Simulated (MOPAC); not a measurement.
# C5H11N (cyclopentylamine): PM6-DH+

Aim: the adiabatic ionisation energy of C5H11N (cyclopentylamine) at PM6-DH+, from 2 runs. 

Program for the calculation: MOPAC 23.2.5.

8 further runs of the same task are left out: 2 that didn't finish, 6 set aside as unsound or not needed.

**Experimental background.**

CRC Handbook of Chemistry and Physics quotes, for the gas at 298.15 K: heat of formation -13.1 kcal/mol.

How close the calculation comes is told below.

**1. The molecule**

C5H11N has 17 atoms, charge 0, and is taken as a singlet. As SMILES, `NC1CCCC1`. All atoms were displaced at random from a relaxed shape. The run starts from this shape.

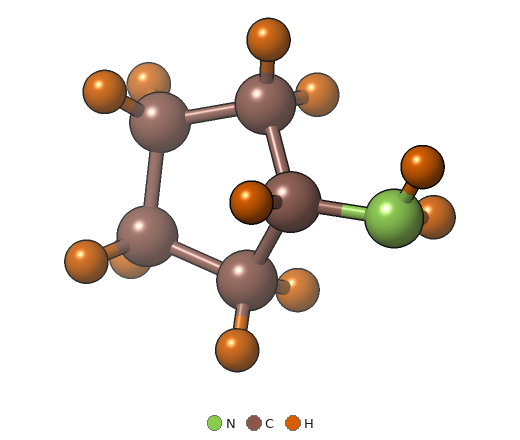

The structure, seen from a chosen angle (nitrogen green, carbon brown, hydrogen orange).

**2. A structure relaxation at PM6-DH+**

run.mop

```
cycles=300 gnorm=0.02 precise mullik disp pm6-dh+ threads=1 aux(precision=6)
C5H11N, PM6-DH+
NC1CCCC1
N      0.059310    -1.999025     1.047155
C      0.261040    -0.622545     0.683431
C      0.840218    -0.384747    -0.731023
C      0.518186     1.093836    -0.996854
C     -0.702005     1.460179    -0.109355
C     -1.037326     0.162033     0.665846
H      0.913251    -2.511766     1.062741
H     -0.560450    -2.455320     0.388632
H      0.951891    -0.179997     1.411416
H      0.310570    -1.025132    -1.415229
H      1.895873    -0.585458    -0.802307
H      1.370497     1.726770    -0.758919
H      0.300809     1.262501    -2.068788
H     -1.544051     1.798490    -0.719220
H     -0.425382     2.261703     0.591478
H     -1.786073    -0.424140     0.106180
H     -1.408392     0.366908     1.643811
```

Command:

```bash
$ mopac run.mop
```

run.out:

```text
MOPAC v23.2.5
PM6-DH+ CALCULATION RESULTS

 *  PM6-DH+    - CORRECT DISPERSION AND HYDROGEN BOND TERMS USING PM6-DH+
 *  PRECISE    - TIGHTER CRITERIA TO BE USED
 *  THREADS=1  - MULTI-THREADING NOT USED
 *  CYCLES=    - DO A MAXIMUM OF 300 STEPS
 *  GNORM      - EXIT WHEN GRADIENT NORM DROPS BELOW 0.020
 *  AUX        - OUTPUT AUXILIARY INFORMATION
 *  DISP       - PRINT DISPERSION AND HYDROGEN BOND ENERGIES
 *  MULLIK     - THE MULLIKEN ANALYSIS TO BE PERFORMED
cycles=300 gnorm=0.02 precise mullik disp pm6-dh+ threads=1 aux(precision=6)
 C5H11N, PM6-DH+
 NC1CCCC1
   ATOM   CHEMICAL          X               Y               Z
  NUMBER   SYMBOL      (ANGSTROMS)     (ANGSTROMS)     (ANGSTROMS)

     1       N          0.05931000  *  -1.99902500  *   1.04715500  *
     2       C          0.26104000  *  -0.62254500  *   0.68343100  *
     3       C          0.84021800  *  -0.38474700  *  -0.73102300  *
     4       C          0.51818600  *   1.09383600  *  -0.99685400  *
     5       C         -0.70200500  *   1.46017900  *  -0.10935500  *
     6       C         -1.03732600  *   0.16203300  *   0.66584600  *
     7       H          0.91325100  *  -2.51176600  *   1.06274100  *
     8       H         -0.56045000  *  -2.45532000  *   0.38863200  *
     9       H          0.95189100  *  -0.17999700  *   1.41141600  *
    10       H          0.31057000  *  -1.02513200  *  -1.41522900  *
    11       H          1.89587300  *  -0.58545800  *  -0.80230700  *
    12       H          1.37049700  *   1.72677000  *  -0.75891900  *
    13       H          0.30080900  *   1.26250100  *  -2.06878800  *
    14       H         -1.54405100  *   1.79849000  *  -0.71922000  *
    15       H         -0.42538200  *   2.26170300  *   0.59147800  *
    16       H         -1.78607300  *  -0.42414000  *   0.10618000  *
    17       H         -1.40839200  *   0.36690800  *   1.64381100  *

          CARTESIAN COORDINATES

    NO.       ATOM           X           Y           Z

     1         N          0.0593     -1.9990      1.0472
     2         C          0.2610     -0.6225      0.6834
     3         C          0.8402     -0.3847     -0.7310
     4         C          0.5182      1.0938     -0.9969
     5         C         -0.7020      1.4602     -0.1094
     6         C         -1.0373      0.1620      0.6658
     7         H          0.9133     -2.5118      1.0627
     8         H         -0.5605     -2.4553      0.3886
     9         H          0.9519     -0.1800      1.4114
    10         H          0.3106     -1.0251     -1.4152
    11         H          1.8959     -0.5855     -0.8023
    12         H          1.3705      1.7268     -0.7589
    13         H          0.3008      1.2625     -2.0688
    14         H         -1.5441      1.7985     -0.7192
    15         H         -0.4254      2.2617      0.5915
    16         H         -1.7861     -0.4241      0.1062
    17         H         -1.4084      0.3669      1.6438

 "Third-Generation Hydrogen-Bonding Corrections for Semiempirical QM Methods and Force Fields"

           Empirical Formula: C5 H11 N  =    17 atoms

      MOLECULAR POINT GROUP   :   C1

      RHF CALCULATION, NO. OF DOUBLY OCCUPIED LEVELS = 18

          Geometry optimization using EF

          DIAGONAL MATRIX USED AS START HESSIAN

 CYCLE:     1 TIME:   0.008 TIME LEFT:  2.00D  GRAD.:    74.253 HEAT: -14.00919
 CYCLE:     2 TIME:   0.000 TIME LEFT:  2.00D  GRAD.:    71.626 HEAT: -15.23020
 CYCLE:     3 TIME:   0.000 TIME LEFT:  2.00D  GRAD.:    60.983 HEAT: -15.57857
 CYCLE:     4 TIME:   0.008 TIME LEFT:  2.00D  GRAD.:    31.634 HEAT: -16.81683
 CYCLE:     5 TIME:   0.008 TIME LEFT:  2.00D  GRAD.:    19.216 HEAT: -17.14521
 CYCLE:     6 TIME:   0.000 TIME LEFT:  2.00D  GRAD.:    10.489 HEAT: -17.28867
 CYCLE:     7 TIME:   0.000 TIME LEFT:  2.00D  GRAD.:    16.913 HEAT: -17.32651
 CYCLE:     8 TIME:   0.008 TIME LEFT:  2.00D  GRAD.:    15.315 HEAT: -17.41975
 CYCLE:     9 TIME:   0.000 TIME LEFT:  2.00D  GRAD.:     9.592 HEAT: -17.50324
 CYCLE:    10 TIME:   0.008 TIME LEFT:  2.00D  GRAD.:    13.386 HEAT: -17.52987
 CYCLE:    11 TIME:   0.000 TIME LEFT:  2.00D  GRAD.:     6.775 HEAT: -17.61106
 CYCLE:    12 TIME:   0.000 TIME LEFT:  2.00D  GRAD.:     7.932 HEAT: -17.63758
 CYCLE:    13 TIME:   0.008 TIME LEFT:  2.00D  GRAD.:     7.339 HEAT: -17.68926
 CYCLE:    14 TIME:   0.000 TIME LEFT:  2.00D  GRAD.:     8.297 HEAT: -17.75072
 CYCLE:    15 TIME:   0.000 TIME LEFT:  2.00D  GRAD.:     9.576 HEAT: -17.81662
 CYCLE:    16 TIME:   0.008 TIME LEFT:  2.00D  GRAD.:     6.908 HEAT: -17.87696
 CYCLE:    17 TIME:   0.000 TIME LEFT:  2.00D  GRAD.:     9.059 HEAT: -17.92231
 CYCLE:    18 TIME:   0.000 TIME LEFT:  2.00D  GRAD.:     7.715 HEAT: -17.99848
 CYCLE:    19 TIME:   0.000 TIME LEFT:  2.00D  GRAD.:     6.349 HEAT: -18.08301
 CYCLE:    20 TIME:   0.008 TIME LEFT:  2.00D  GRAD.:     6.986 HEAT: -18.11758
 CYCLE:    21 TIME:   0.000 TIME LEFT:  2.00D  GRAD.:     5.854 HEAT: -18.15983
 CYCLE:    22 TIME:   0.000 TIME LEFT:  2.00D  GRAD.:     5.137 HEAT: -18.21095
 CYCLE:    23 TIME:   0.008 TIME LEFT:  2.00D  GRAD.:     6.069 HEAT: -18.28279
 CYCLE:    24 TIME:   0.000 TIME LEFT:  2.00D  GRAD.:     6.404 HEAT: -18.33478
 CYCLE:    25 TIME:   0.000 TIME LEFT:  2.00D  GRAD.:     4.923 HEAT: -18.38688
 CYCLE:    26 TIME:   0.008 TIME LEFT:  2.00D  GRAD.:     4.007 HEAT: -18.43264
 CYCLE:    27 TIME:   0.000 TIME LEFT:  2.00D  GRAD.:     3.421 HEAT: -18.45897
 CYCLE:    28 TIME:   0.000 TIME LEFT:  2.00D  GRAD.:     2.614 HEAT: -18.47310
 CYCLE:    29 TIME:   0.008 TIME LEFT:  2.00D  GRAD.:     2.167 HEAT: -18.48239
 CYCLE:    30 TIME:   0.000 TIME LEFT:  2.00D  GRAD.:     1.939 HEAT: -18.48988
 CYCLE:    31 TIME:   0.000 TIME LEFT:  2.00D  GRAD.:     1.578 HEAT: -18.49501
 CYCLE:    32 TIME:   0.008 TIME LEFT:  2.00D  GRAD.:     1.074 HEAT: -18.49920
 CYCLE:    33 TIME:   0.000 TIME LEFT:  2.00D  GRAD.:     0.818 HEAT: -18.50124
 CYCLE:    34 TIME:   0.000 TIME LEFT:  2.00D  GRAD.:     0.633 HEAT: -18.50232
 CYCLE:    35 TIME:   0.008 TIME LEFT:  2.00D  GRAD.:     0.660 HEAT: -18.50328
 CYCLE:    36 TIME:   0.000 TIME LEFT:  2.00D  GRAD.:     0.824 HEAT: -18.50461
 CYCLE:    37 TIME:   0.000 TIME LEFT:  2.00D  GRAD.:     0.951 HEAT: -18.50639
 CYCLE:    38 TIME:   0.000 TIME LEFT:  2.00D  GRAD.:     0.887 HEAT: -18.50865
 CYCLE:    39 TIME:   0.008 TIME LEFT:  2.00D  GRAD.:     0.686 HEAT: -18.50993
 CYCLE:    40 TIME:   0.000 TIME LEFT:  2.00D  GRAD.:     0.699 HEAT: -18.51196
 CYCLE:    41 TIME:   0.000 TIME LEFT:  2.00D  GRAD.:     0.648 HEAT: -18.51270
 CYCLE:    42 TIME:   0.008 TIME LEFT:  2.00D  GRAD.:     0.447 HEAT: -18.51350
 CYCLE:    43 TIME:   0.000 TIME LEFT:  2.00D  GRAD.:     0.348 HEAT: -18.51385
 CYCLE:    44 TIME:   0.000 TIME LEFT:  2.00D  GRAD.:     0.286 HEAT: -18.51410
 CYCLE:    45 TIME:   0.008 TIME LEFT:  2.00D  GRAD.:     0.213 HEAT: -18.51426
 CYCLE:    46 TIME:   0.000 TIME LEFT:  2.00D  GRAD.:     0.127 HEAT: -18.51435
 CYCLE:    47 TIME:   0.000 TIME LEFT:  2.00D  GRAD.:     0.088 HEAT: -18.51438
 CYCLE:    48 TIME:   0.008 TIME LEFT:  2.00D  GRAD.:     0.073 HEAT: -18.51440
 CYCLE:    49 TIME:   0.000 TIME LEFT:  2.00D  GRAD.:     0.071 HEAT: -18.51441
 CYCLE:    50 TIME:   0.000 TIME LEFT:  2.00D  GRAD.:     0.049 HEAT: -18.51441
 CYCLE:    51 TIME:   0.000 TIME LEFT:  2.00D  GRAD.:     0.040 HEAT: -18.51442
 CYCLE:    52 TIME:   0.008 TIME LEFT:  2.00D  GRAD.:     0.056 HEAT: -18.51442
 CYCLE:    53 TIME:   0.000 TIME LEFT:  2.00D  GRAD.:     0.049 HEAT: -18.51442
 CYCLE:    54 TIME:   0.000 TIME LEFT:  2.00D  GRAD.:     0.095 HEAT: -18.51444
 CYCLE:    55 TIME:   0.000 TIME LEFT:  2.00D  GRAD.:     0.106 HEAT: -18.51445
 CYCLE:    56 TIME:   0.008 TIME LEFT:  2.00D  GRAD.:     0.153 HEAT: -18.51451
 CYCLE:    57 TIME:   0.000 TIME LEFT:  2.00D  GRAD.:     0.156 HEAT: -18.51455
 CYCLE:    58 TIME:   0.000 TIME LEFT:  2.00D  GRAD.:     0.447 HEAT: -18.51506
 CYCLE:    59 TIME:   0.008 TIME LEFT:  2.00D  GRAD.:     0.358 HEAT: -18.51533
 CYCLE:    60 TIME:   0.000 TIME LEFT:  2.00D  GRAD.:     3.685 HEAT: -18.51078
 CYCLE:    61 TIME:   0.000 TIME LEFT:  2.00D  GRAD.:     0.633 HEAT: -18.51708
 CYCLE:    62 TIME:   0.008 TIME LEFT:  2.00D  GRAD.:     0.378 HEAT: -18.51801
 CYCLE:    63 TIME:   0.008 TIME LEFT:  2.00D  GRAD.:     2.357 HEAT: -18.51459
 CYCLE:    64 TIME:   0.008 TIME LEFT:  2.00D  GRAD.:     0.968 HEAT: -18.51896
 CYCLE:    65 TIME:   0.000 TIME LEFT:  2.00D  GRAD.:     2.348 HEAT: -18.51417
 CYCLE:    66 TIME:   0.000 TIME LEFT:  2.00D  GRAD.:     0.447 HEAT: -18.52039
 CYCLE:    67 TIME:   0.008 TIME LEFT:  2.00D  GRAD.:     1.407 HEAT: -18.52016
 CYCLE:    68 TIME:   0.000 TIME LEFT:  2.00D  GRAD.:     0.464 HEAT: -18.52186
 CYCLE:    69 TIME:   0.000 TIME LEFT:  2.00D  GRAD.:     0.420 HEAT: -18.52291
 CYCLE:    70 TIME:   0.008 TIME LEFT:  2.00D  GRAD.:     2.646 HEAT: -18.51624
 CYCLE:    71 TIME:   0.008 TIME LEFT:  2.00D  GRAD.:     0.177 HEAT: -18.52309
 CYCLE:    72 TIME:   0.000 TIME LEFT:  2.00D  GRAD.:     0.130 HEAT: -18.52316
 CYCLE:    73 TIME:   0.000 TIME LEFT:  2.00D  GRAD.:     0.097 HEAT: -18.52322
 CYCLE:    74 TIME:   0.000 TIME LEFT:  2.00D  GRAD.:     0.075 HEAT: -18.52325
 CYCLE:    75 TIME:   0.008 TIME LEFT:  2.00D  GRAD.:     0.066 HEAT: -18.52325
 CYCLE:    76 TIME:   0.000 TIME LEFT:  2.00D  GRAD.:     0.076 HEAT: -18.52327
 CYCLE:    77 TIME:   0.000 TIME LEFT:  2.00D  GRAD.:     0.069 HEAT: -18.52328
 CYCLE:    78 TIME:   0.008 TIME LEFT:  2.00D  GRAD.:     0.067 HEAT: -18.52329
 CYCLE:    79 TIME:   0.000 TIME LEFT:  2.00D  GRAD.:     0.052 HEAT: -18.52330
 CYCLE:    80 TIME:   0.000 TIME LEFT:  2.00D  GRAD.:     0.046 HEAT: -18.52330
 CYCLE:    81 TIME:   0.008 TIME LEFT:  2.00D  GRAD.:     0.044 HEAT: -18.52330
 CYCLE:    82 TIME:   0.000 TIME LEFT:  2.00D  GRAD.:     0.043 HEAT: -18.52330
 CYCLE:    83 TIME:   0.000 TIME LEFT:  2.00D  GRAD.:     0.058 HEAT: -18.52331
 CYCLE:    84 TIME:   0.000 TIME LEFT:  2.00D  GRAD.:     0.044 HEAT: -18.52331
 CYCLE:    85 TIME:   0.008 TIME LEFT:  2.00D  GRAD.:     0.041 HEAT: -18.52331
 CYCLE:    86 TIME:   0.000 TIME LEFT:  2.00D  GRAD.:     0.044 HEAT: -18.52331
 CYCLE:    87 TIME:   0.000 TIME LEFT:  2.00D  GRAD.:     0.052 HEAT: -18.52330
 CYCLE:    88 TIME:   0.008 TIME LEFT:  2.00D  GRAD.:     0.041 HEAT: -18.52331
 CYCLE:    89 TIME:   0.000 TIME LEFT:  2.00D  GRAD.:     0.041 HEAT: -18.52331
 CYCLE:    90 TIME:   0.000 TIME LEFT:  2.00D  GRAD.:     0.041 HEAT: -18.52331
 CYCLE:    91 TIME:   0.000 TIME LEFT:  2.00D  GRAD.:     0.041 HEAT: -18.52331
 CYCLE:    92 TIME:   0.008 TIME LEFT:  2.00D  GRAD.:     0.044 HEAT: -18.52330
 CYCLE:    93 TIME:   0.000 TIME LEFT:  2.00D  GRAD.:     0.041 HEAT: -18.52332
 CYCLE:    94 TIME:   0.000 TIME LEFT:  2.00D  GRAD.:     0.041 HEAT: -18.52332
 CYCLE:    95 TIME:   0.008 TIME LEFT:  2.00D  GRAD.:     0.041 HEAT: -18.52332
 CYCLE:    96 TIME:   0.000 TIME LEFT:  2.00D  GRAD.:     0.041 HEAT: -18.52332

 HEAT OF FORMATION IS ESSENTIALLY STATIONARY

 -------------------------------------------------------------------------------
 cycles=300 gnorm=0.02 precise mullik disp pm6-dh+ threads=1 aux(precision=6)
 C5H11N, PM6-DH+
 NC1CCCC1

     GEOMETRY OPTIMISED USING EIGENVECTOR FOLLOWING (EF).
     SCF FIELD WAS ACHIEVED

                              PM6-DH+ CALCULATION

          FINAL HEAT OF FORMATION =        -18.52332 KCAL/MOL =     -77.50158 KJ/MOL

          TOTAL ENERGY            =     -21728.54652 KCAL/MOL = ELECTRONIC ENERGY + CORE-CORE REPULSION
          ENERGY OF ATOMS         =      21711.07702 KCAL/MOL
                              SUM =        -17.46949 KCAL/MOL
          DISPERSION ENERGY       =         -1.05383 KCAL/MOL
                              SUM =        -18.52332 KCAL/MOL = FINAL HEAT OF FORMATION

          TOTAL ENERGY            =       -942.23896 EV
          ELECTRONIC ENERGY       =      -4368.71060 EV
          CORE-CORE REPULSION     =       3426.47164 EV
          COSMO AREA              =        134.18 SQUARE ANGSTROMS
          COSMO VOLUME            =        125.66 CUBIC ANGSTROMS

          GRADIENT NORM           =          0.04109          =       0.00997 PER ATOM
          IONIZATION POTENTIAL    =          9.340794 EV
          HOMO LUMO ENERGIES (EV) =         -9.341  3.364
          NO. OF FILLED LEVELS    =         18
          MOLECULAR WEIGHT        =         85.1486         POINT GROUP:  C1

          MOLECULAR DIMENSIONS (Angstroms)

            Atom       Atom       Distance
            H    15    H     7     5.24402
            H    13    H    17     4.18360
            H    11    H    16     3.02371

          SCF CALCULATIONS        =        109

          WALL-CLOCK TIME         =      0.266 SECONDS
          COMPUTATION TIME        =      0.263 SECONDS

   ATOM   CHEMICAL          X               Y               Z
  NUMBER   SYMBOL      (ANGSTROMS)     (ANGSTROMS)     (ANGSTROMS)

     1       N         -0.04782522  *  -2.06959965  *   0.93115036  *
     2       C          0.29526568  *  -0.64095144  *   0.71384177  *
     3       C          0.94489318  *  -0.33093406  *  -0.66210219  *
     4       C          0.49929366  *   1.09349520  *  -1.02620223  *
     5       C         -0.76423412  *   1.40362544  *  -0.19824739  *
     6       C         -0.97178397  *   0.24383718  *   0.78970980  *
     7       H          0.77382084  *  -2.65940311  *   0.84472343  *
     8       H         -0.72659130  *  -2.39809310  *   0.25118266  *
     9       H          1.00322267  *  -0.34743775  *   1.53021544  *
    10       H          0.60830518  *  -1.04695574  *  -1.43059009  *
    11       H          2.04116180  *  -0.41544327  *  -0.61872796  *
    12       H          1.29798839  *   1.82059480  *  -0.79721472  *
    13       H          0.30033996  *   1.18416752  *  -2.10666621  *
    14       H         -1.64432073  *   1.52001889  *  -0.85293338  *
    15       H         -0.65188809  *   2.36154005  *   0.33756473  *
    16       H         -1.87771506  *  -0.33359246  *   0.53325797  *
    17       H         -1.13211136  *   0.60403857  *   1.81911952  *

                             CARTESIAN COORDINATES

   1    N       -0.047825222    -2.069599651     0.931150365
   2    C        0.295265680    -0.640951439     0.713841773
   3    C        0.944893182    -0.330934061    -0.662102190
   4    C        0.499293658     1.093495205    -1.026202231
   5    C       -0.764234123     1.403625437    -0.198247390
   6    C       -0.971783969     0.243837176     0.789709802
   7    H        0.773820839    -2.659403109     0.844723427
   8    H       -0.726591304    -2.398093100     0.251182659
   9    H        1.003222669    -0.347437752     1.530215441
  10    H        0.608305177    -1.046955738    -1.430590086
  11    H        2.041161804    -0.415443273    -0.618727959
  12    H        1.297988387     1.820594804    -0.797214718
  13    H        0.300339964     1.184167524    -2.106666206
  14    H       -1.644320732     1.520018893    -0.852933384
  15    H       -0.651888094     2.361540047     0.337564726
  16    H       -1.877715055    -0.333592455     0.533257966
  17    H       -1.132111359     0.604038573     1.819119523

           Empirical Formula: C5 H11 N  =    17 atoms

      MOLECULAR POINT GROUP   :   C1

                  EIGENVALUES
 -31.16292 -28.68280 -24.94674 -23.89841 -19.79450 -19.59137 -17.15607 -16.29414
 -15.69776 -14.17604 -13.94174 -13.20402 -12.26920 -12.05997 -11.93662 -11.36429
 -11.15500  -9.34079   3.36429   3.72115   3.96462   4.28244   4.78456   5.02504
   5.28260   5.63965   5.68386   6.13955   6.24544   6.32240   6.34655   6.45197
   6.51515   6.67807   7.06466

              NET ATOMIC CHARGES AND DIPOLE CONTRIBUTIONS

  ATOM NO.   TYPE          CHARGE      No. of ELECS.   s-Pop       p-Pop
    1          N          -0.553357        5.5534     1.60099     3.95237
    2          C           0.081477        3.9185     1.09434     2.82419
    3          C          -0.349266        4.3493     1.10370     3.24557
    4          C          -0.235516        4.2355     1.08682     3.14869
    5          C          -0.253493        4.2535     1.08891     3.16458
    6          C          -0.290720        4.2907     1.09553     3.19519
    7          H           0.208696        0.7913     0.79130
    8          H           0.208363        0.7916     0.79164
    9          H           0.124791        0.8752     0.87521
   10          H           0.135988        0.8640     0.86401
   11          H           0.135099        0.8649     0.86490
   12          H           0.126653        0.8733     0.87335
   13          H           0.125440        0.8746     0.87456
   14          H           0.127625        0.8724     0.87238
   15          H           0.127797        0.8722     0.87220
   16          H           0.140729        0.8593     0.85927
   17          H           0.139694        0.8603     0.86031
 DIPOLE           X         Y         Z       TOTAL
 POINT-CHG.     0.285     0.673    -0.595     0.943
 HYBRID         0.335    -0.252    -1.127     1.203
 SUM            0.621     0.421    -1.722     1.878

          ATOMIC ORBITAL ELECTRON POPULATIONS

     Atom    s        px        py        pz
    1  N   1.60099   1.24221   1.11010   1.60007
    2  C   1.09434   0.98753   0.85372   0.98293
    3  C   1.10370   1.11979   1.04902   1.07676
    4  C   1.08682   1.04464   1.01407   1.08998
    5  C   1.08891   1.05226   1.05717   1.05514
    6  C   1.09553   1.06562   1.03571   1.09386
    7  H   0.79130
    8  H   0.79164
    9  H   0.87521
   10  H   0.86401
   11  H   0.86490
   12  H   0.87335
   13  H   0.87456
   14  H   0.87238
   15  H   0.87220
   16  H   0.85927
   17  H   0.86031

           MULLIKEN POPULATION ANALYSIS

        MULLIKEN POPULATIONS AND CHARGES

      NO.  ATOM   POPULATION      CHARGE
        1    N     5.692476     -0.692476
        2    C     3.926801      0.073199
        3    C     4.439154     -0.439154
        4    C     4.311157     -0.311157
        5    C     4.332250     -0.332250
        6    C     4.374342     -0.374342
        7    H     0.734936      0.265064
        8    H     0.734941      0.265059
        9    H     0.834974      0.165026
       10    H     0.823032      0.176968
       11    H     0.823907      0.176093
       12    H     0.834109      0.165891
       13    H     0.835801      0.164199
       14    H     0.833103      0.166897
       15    H     0.832866      0.167134
       16    H     0.817645      0.182355
       17    H     0.818507      0.181493

 *                    *
 * JOB ENDED NORMALLY *
 *                    *

 TOTAL JOB TIME:             0.27 SECONDS

 == MOPAC DONE ==
```

Wall time 0.28 s (1 thread of Arm Neoverse V2, shared host).

The path in brief:

| step | energy from the first frame kept (eV) | largest force (eV/Å) |
| --- | --- | --- |
| 0 | 0.0000 | 1.7091 |
| 4 | -0.1360 | 0.5377 |
| 8 | -0.1515 | 0.2252 |
| 12 | -0.1596 | 0.1506 |
| 16 | -0.1697 | 0.1744 |
| 20 | -0.1800 | 0.1188 |
| 24 | -0.1898 | 0.1009 |
| 28 | -0.1940 | 0.0418 |
| 32 | -0.1948 | 0.0157 |
| 36 | -0.1950 | 0.0160 |
| 40 | -0.1953 | 0.0130 |
| 44 | -0.1954 | 0.0034 |
| 48 | -0.1954 | 0.0013 |
| 52 | -0.1954 | 0.0010 |
| 56 | -0.1954 | 0.0036 |
| 60 | -0.1955 | 0.0124 |
| 64 | -0.1954 | 0.0462 |
| 68 | -0.1957 | 0.0098 |
| 72 | -0.1957 | 0.0016 |
| 76 | -0.1957 | 0.0013 |
| 80 | -0.1957 | 0.0009 |
| 84 | -0.1958 | 0.0008 |
| 88 | -0.1958 | 0.0008 |
| 92 | -0.1958 | 0.0008 |
| 95 | -0.1958 | 0.0008 |

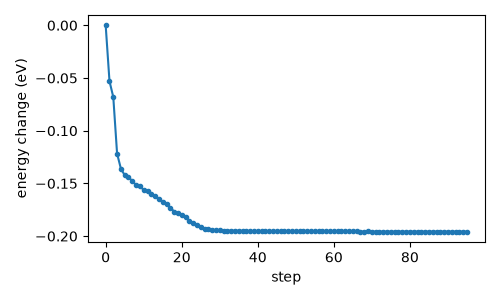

Energy along the run.

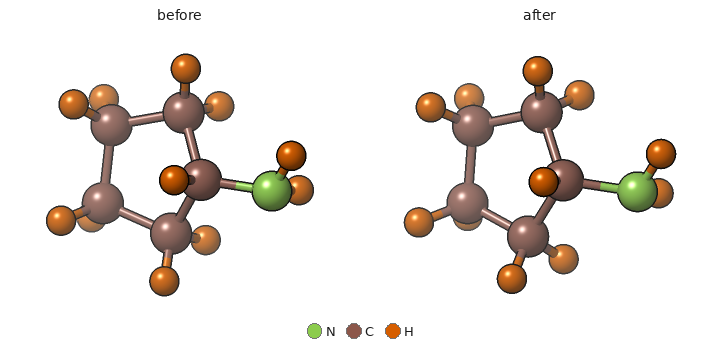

Before and after, at one scale.

After the run. Some bond lengths: N1–C2 1.485 Å, C2–C3 1.553 Å, C3–C4 1.536 Å, C4–C5 1.542 Å, C2–C6 1.547 Å, C5–C6 1.538 Å, N1–H7 1.015 Å, N1–H8 1.015 Å, C2–H9 1.120 Å, C3–H10 1.103 Å, C3–H11 1.100 Å, C4–H12 1.104 Å, C4–H13 1.102 Å, C5–H14 1.103 Å, C5–H15 1.103 Å, C6–H16 1.104 Å. Some angles: N1–C2–C3 114.7°, N1–C2–C6 110.7°, C3–C2–C6 105.8°, C2–C3–C4 105.9°, C3–C4–C5 107.3°, C4–C5–C6 107.7°, C2–C6–C5 106.8°, N1–C2–H9 106.9°, C3–C2–H9 109.2°, C6–C2–H9 109.4°.

(Part 1 of 2 ends here.)
